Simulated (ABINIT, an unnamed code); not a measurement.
LiCl (Fm-3m), treated twice.

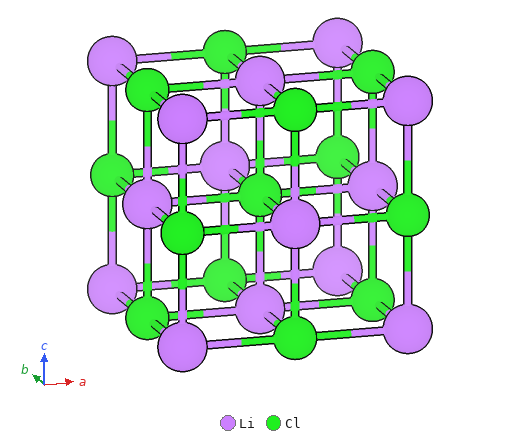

The structure (lithium purple, chlorine green). Some periodic images of atoms are drawn too.

Symmetry: Fm-3m, No. 225, cubic system. Conventional cell: a = 5.143 Å, b = 5.143 Å, c = 5.143 Å, α = 90.00°, β = 90.00°, γ = 90.00°. Nearest to Li lie 6 Cl at 2.57 Å. Nearest to Cl lie 6 Li at 2.57 Å. Farther neighbours and most contacts between anions are not listed.

```xyz
2
Lattice="0.0000 2.5715 2.5715 2.5715 0.0000 2.5715 2.5715 2.5715 0.0000" Properties=species:S:1:pos:R:3 pbc="T T T"
Li    0.0000    0.0000    0.0000
Cl    2.5715    2.5715    2.5715
```

The cell and positions come from the Crystallography Open Database and are kept as given unless a step says otherwise.

The first (ABINIT, G0W0 on PBE, norm-conserving files, 6×6×6 mesh, 256 bands, screening to 283 eV, Godby-Needs plasmon pole) moved the gap on the mesh from 6.28 eV to 9.03 eV.

Q: What gap does the second give (ABINIT, G0W0 on PBE, norm-conserving files, 6×6×6 mesh, 622 bands, screening to 435.4 eV, Godby-Needs plasmon pole)?

9.07 eV, that is +0.04 eV from the first. More bands and a higher cutoff deepen the correlation part, unequally for the two edges.

In the G0W0 run levels were corrected at 1 k point alone, so a gap called «on the mesh» is the least over those, and an edge elsewhere would be missed.

Measured cost of this study's runs, whether or not they are used above (ABINIT, PBE, LiCl, 2 atoms, cutoff 33 Ha), all on 4 MPI ranks of Intel Xeon Platinum 8375C at 2.90GHz (Ice Lake), shared host:

| run | k-mesh | bands | screening cutoff | frequencies | wall time |
| --- | --- | --- | --- | --- | --- |
| SCF | 8×8×8 | – | – | – | 6.2 s |
| states at fixed density | 6×6×6 | 630 | – | – | 26 s |
| screening | 6×6×6 | 256 | 10.4 Ha | plasmon pole | 3.1 min |
| G0W0 self-energy | 6×6×6 | 256 | 10.4 Ha | plasmon pole | 33 s |
| screening | 6×6×6 | 622 | 16 Ha | plasmon pole | 20 min |
| G0W0 self-energy | 6×6×6 | 622 | 16 Ha | plasmon pole | 5.7 min |

Each time is that of one step. Some steps read the files of earlier runs, which need not all be listed here.

[Paths, hosts, dates, memory and timing lines, banners, echoed tables and standing remarks are left out of the program output.]

[Logs are printed without paths, hosts, clocks, repeated set-up lines and the standing remarks that a program may print on its own settings, such as how far it seeks lower states.]

[Runs of the session that timed out or met a known fault of the program may be left out.]

[Hosts, paths, dates, database ids (printed as entryN), source tags and the programs' standing remarks are cut or masked in the printed files.]

[G0W0 gaps are taken among the corrected bands and points alone; a level outside them can change the order at an edge.]

[Where the unnamed code stands beside ABINIT at settings called matched, ABINIT's density can come from a denser mesh and the files from another edition; pairs whose starting gaps differed by over 0.03 eV were left out, so agreement reads better than it is.]
